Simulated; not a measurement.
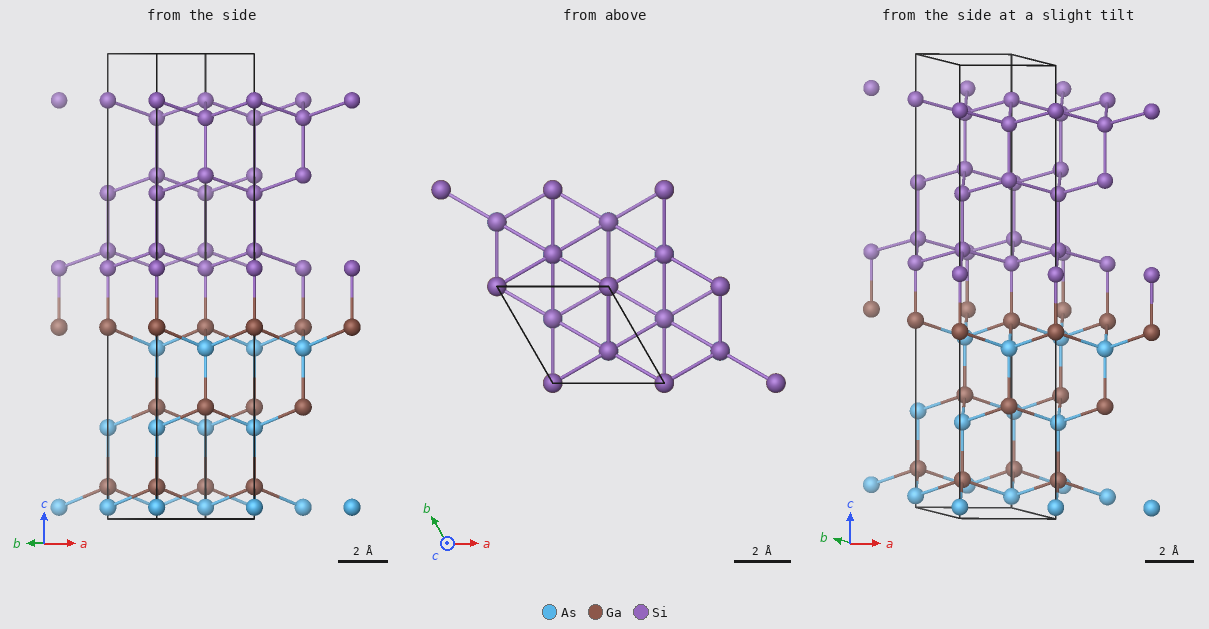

A ball-and-stick picture of a periodic stack of two materials, seen from the side, from above and from the side at a slight tilt; the box is the simulation cell in a reduced setting, and 2×2 cells are drawn in the plane (a layer on the cell's face shows at both ends).

Name the layers and the planes on which they meet.

Answer. GaAs (1 1 1) (F-43m, 6 atoms) and Si (1 1 1) (Fd-3m, 6 atoms).

Give the in-plane cell and the period of the stack.

Answer. The in-plane vectors are 4.00 and 4.00 Å long, those of GaAs, to which Si is strained; the stack repeats after 19.1 Å.

The atoms and the stacking vector were relaxed with the program, DFT PBEsol, scalar-relativistic, plane waves, PAW, the in-plane cell held. The two parents, named as they started, are listed structures, not always the stable forms, and thin layers can change their stacking on relaxation.

Cost: the PBEsol cell relaxation behind this (12 atoms in its input) took 8.4 min (wall time) on one thread (processor not recorded). The program was a development build.
